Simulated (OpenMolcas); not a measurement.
**Multiconfigurational calculation, with input and output: Ti³⁺**

Ti³⁺, among 4 point charges of −2 e at 1.72 Å, square (D4h), whose field is part of the energies. Computed at this level: state-averaged CASSCF, active space 1 electron in the shell 3d, basis ANO-RCC-VDZP, DKH2 scalar Hamiltonian, spin-orbit coupling by RASSI with atomic mean-field integrals (OpenMolcas).

## Input
```
&GATEWAY
Coord
1

Ti 0.0 0.0 0.0
Basis=ANO-RCC-VDZP
Group=XYZ
NoMove
AngMom=0.0 0.0 0.0
AMFI
XField
2 Angstrom 0
1.720000 0.000000 0.000000 -2.000000
0.000000 1.720000 0.000000 -2.000000
&SEWARD
&RASSCF
FileOrb=start.orb
Symmetry=1
Spin=2
nActEl=1 0 0
Inactive=3 6
Ras2=5 0
CIRoot=5 5 1
SDav=5
CIMx=300
Iter=120 100
PrWF=0.3
OrbListing=Nothing
MaxOrb=0
>>> COPY $Project.JobIph JOB001
&RASSI
NrOfJobIphs=1 5
1 2 3 4 5
IphNames
JOB001
EJob
SpinOrbit
DIPRint=1.0
SOCoupling=1000.0
Subsets=2
Property=9
'ANGMOM' 1 'ANGMOM' 2 'ANGMOM' 3 'MLTPL  1' 1 'MLTPL  1' 2 'MLTPL  1' 3
'AMFI' 1 'AMFI' 2 'AMFI' 3
SOProperty=3
'ANGMOM' 1 'ANGMOM' 2 'ANGMOM' 3
```

The file start.orb holds starting orbitals from an earlier step. A driver script formed the levels outside the program, from RASSI's spin-orbit matrix and the active-space energies, averaged over the components of each term or state.

Hardware: 1 thread of Intel Xeon @ 2.50GHz (Skylake/Cascade Lake), 192 GiB of memory available, shared host.

Launched with:
```bash
OMP_NUM_THREADS=1 MOLCAS_MEM=1689 MOLCAS_PROJECT=a pymolcas a.inp > a.log  # once for each step of the input, in one work folder
```

## The program's output (extracts)
```
--- SEWARD ---
Basis set label: TI.ANO-RCC...5S4P2D1F.

      Electronic valence basis set:
      ------------------
      Associated Effective Charge  22.000000 au
      Associated Actual Charge     22.000000 au
      Nuclear Model: Point charge

      Shell  nPrim  nBasis  Cartesian Spherical Contaminant
         s      21       5        X
         p      15       4        X
         d      10       2                 X
         f       6       1                 X
                  Relativistic Douglas-Kroll-Hess integrals:
                    - DKH order of Hamiltonian: 2
                    - DKH order of Properties : 0
                  Atomic mean-field integrals
--- RASSCF ---
Wave function specifications:
      -----------------------------

      Number of closed shell electrons          18
      Number of electrons in active shells       1
      Max number of holes in RAS1 space          0
      Max nr of electrons in RAS3 space          0
      Number of inactive orbitals                9
      Number of active orbitals                  5
      Number of secondary orbitals              20
      Spin quantum number                      0.5
      State symmetry                             1
Orbital specifications:
      -----------------------

      Symmetry species                           1   2
                                                ag  au
      Frozen orbitals                            0   0
      Inactive orbitals                          3   6
      Active orbitals                            5   0
      RAS1 orbitals                              0   0
      RAS2 orbitals                              5   0
      RAS3 orbitals                              0   0
      Secondary orbitals                         7  13
      Deleted orbitals                           0   0
      Number of basis functions                 15  19
      Number of CSFs                             5
      Number of root(s) required                 5
      Iter CI   SX   CI       RASSCF       Energy    max ROT     max BLB   max BLB  Level Ln srch  Step   QN
          iter iter root      energy       change     param      element    value   shift minimum  type update
 Nr of preliminary CI iterations:   1
        1   1    8    0  -858.40302849    0.00E+00   2.19E-01*   5  11 2 -2.77E-01*  0.53   0.00    SX    NO
        2   1    8    0  -858.49065629   -8.76E-02*  1.78E-01*   6  12 2  5.00E-02*  0.54   0.00    SX    NO
        3   1    7    0  -858.49796059   -7.30E-03*  7.80E-02    4   7 2  1.18E-02*  0.47   0.00    SX    NO
        4   1    7    0  -858.49922869   -1.27E-03*  3.60E-02    5   8 2  4.59E-03*  0.45   0.00    SX    NO
        5   1    6    0  -858.49949870   -2.70E-04*  3.28E-02    5   8 2  1.93E-03*  0.44   1.99    LS   YES
        6   1    6    0  -858.49958713   -8.84E-05*  6.26E-03    6  12 2 -2.31E-03*  0.42   1.09    QN   YES
        7   1    6    0  -858.49959760   -1.05E-05*  3.46E-03    6  12 2 -1.02E-03*  0.42   1.56    LS   YES
        8   1    6    0  -858.49959914   -1.54E-06* -8.73E-04    6   9 2  3.59E-04*  0.42   1.01    QN   YES
        9   1    6    0  -858.49959939   -2.45E-07*  1.10E-04    6   9 2  8.80E-05   0.42   1.14    QN   YES
       10   1    4    0  -858.49959940   -8.73E-09  -1.92E-05    6   9 2  1.37E-05   0.42   1.13    QN   YES
      Convergence after 10 iterations
       11   1    4    0  -858.49959940   -2.91E-10  -1.92E-05    6  12 2  1.50E-06   0.42   1.13    QN   YES
      Natural orbitals and occupation numbers for root  1
      sym 1:  -0.000000  -0.000000   1.000000   0.000000   0.000000
      Natural orbitals and occupation numbers for root  2
      sym 1:   1.000000   0.000000  -0.000000   0.000000   0.000000
      Natural orbitals and occupation numbers for root  3
      sym 1:  -0.000000   1.000000   0.000000   0.000000   0.000000
::    RASSCF root number  1 Total energy:   -858.59494680
::    RASSCF root number  2 Total energy:   -858.52774179
::    RASSCF root number  3 Total energy:   -858.52774179
::    RASSCF root number  4 Total energy:   -858.45281721
::    RASSCF root number  5 Total energy:   -858.39474940
--- RASSI ---
SPIN-FREE ENERGIES:
  (Shifted by EMIN (a.u.) =       -858.5949467972)

 SF State       Relative EMIN(au)   Rel lowest level(eV)    D:o, cm**(-1)      L_eff

     1             0.0000000000        0.0000000000              0.0000         1.6
     2             0.0672050049        1.8287413460          14749.7937         1.8
     3             0.0672050049        1.8287413460          14749.7937         1.8
     4             0.1421295910        3.8675431968          31193.8396         2.0
     5             0.2001974016        5.4476488199          43938.2509         2.0
     Dipole printing threshold changed to   1.00000000E+00
Eigenvalues of complex Hamiltonian:
   -----------------------------------
  (Shifted by EMIN (a.u.) =       -858.5949467972)

 SO State       Relative EMIN(au)   Rel lowest level(eV)    D:o, cm**(-1)     J-value

     1            -0.0000041729        0.0000000000              0.0000         1.7
     2            -0.0000041729        0.0000000000              0.0000         1.7
     3             0.0669088457        1.8207959934          14685.7101         1.7
     4             0.0669088457        1.8207959934          14685.7101         1.7
     5             0.0675008688        1.8369057609          14815.6441         1.7
     6             0.0675008688        1.8369057609          14815.6441         1.7
     7             0.1421235142        3.8674913880          31193.4217         1.2
     8             0.1421235142        3.8674913880          31193.4217         1.2
     9             0.2002079466        5.4480493132          43941.4811         1.1
    10             0.2002079466        5.4480493132          43941.4811         1.1
Weights of the five most important spin-orbit-free states for each spin-orbit state.

 SO State  Total energy (au)           Spin-free states, spin, and weights
 -------------------------------------------------------------------------------------------------------
    1        -0.000004       1 0.5  0.9999    3 0.5  0.0000    2 0.5  0.0000    5 0.5  0.0000    4 0.5  0.0000
    2        -0.000004       1 0.5  0.9999    2 0.5  0.0000    3 0.5  0.0000    5 0.5  0.0000    4 0.5  0.0000
    3         0.066909       2 0.5  0.5000    3 0.5  0.5000    1 0.5  0.0001    4 0.5  0.0000    5 0.5  0.0000
    4         0.066909       2 0.5  0.5000    3 0.5  0.5000    1 0.5  0.0001    4 0.5  0.0000    5 0.5  0.0000
    5         0.067501       3 0.5  0.5000    2 0.5  0.5000    4 0.5  0.0000    5 0.5  0.0000    1 0.5  0.0000
    6         0.067501       3 0.5  0.5000    2 0.5  0.5000    4 0.5  0.0000    5 0.5  0.0000    1 0.5  0.0000
    7         0.142124       4 0.5  0.9998    5 0.5  0.0002    2 0.5  0.0000    3 0.5  0.0000    1 0.5  0.0000
    8         0.142124       4 0.5  0.9998    5 0.5  0.0002    2 0.5  0.0000    3 0.5  0.0000    1 0.5  0.0000
    9         0.200208       5 0.5  0.9998    4 0.5  0.0002    2 0.5  0.0000    3 0.5  0.0000    1 0.5  0.0000
   10         0.200208       5 0.5  0.9998    4 0.5  0.0002    2 0.5  0.0000    3 0.5  0.0000    1 0.5  0.0000
 -------------------------------------------------------------------------------------------------------
```

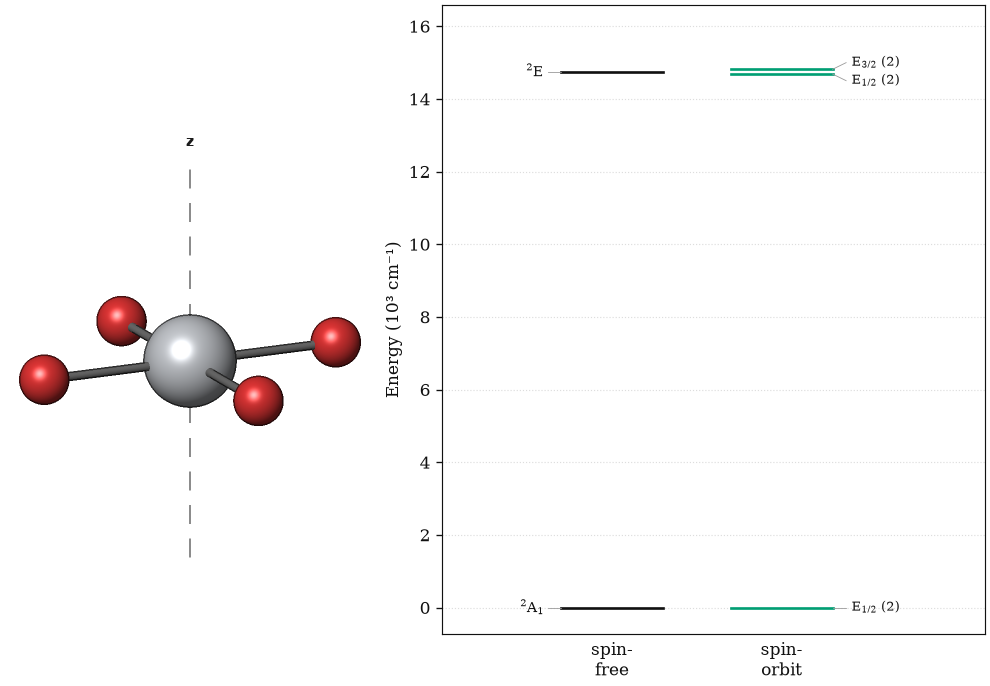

Figure 1. Ti³⁺ (3d) among 4 point charges of −2 e at 1.72 Å, arranged as: square (D4h), with its levels. Labels give the representation in O, Td, D4 or D3 as the site allows (double group for half-integer spin) where it could be assigned and, in brackets, the degeneracy; spin-free states, where drawn, share the zero of the spin-orbit levels. The ground level is E₁/₂, a Kramers doublet, 100 % from states of spin multiplicity 2. Its principal g values are 1.97, 1.97 and 2.00, isotropic. The next level lies at 14,700 cm⁻¹ (E₁/₂). The lowest spin-free state is ²A₁, from the free-ion D term; of the same spin there follows at 14,700 cm⁻¹ (²E) above it.

## Key numbers

```
                                 quantity               value
                                  outcome           converged
      energy of the lowest spin-free term  −858.59495 hartree
    energy of the lowest spin-orbit level  −858.59495 hartree
largest spread among components of a term            0.0 cm⁻¹
                                wall time               2.2 s
```

## Remarks

Limits: point charges lack covalency, field too small at true ligand charges.
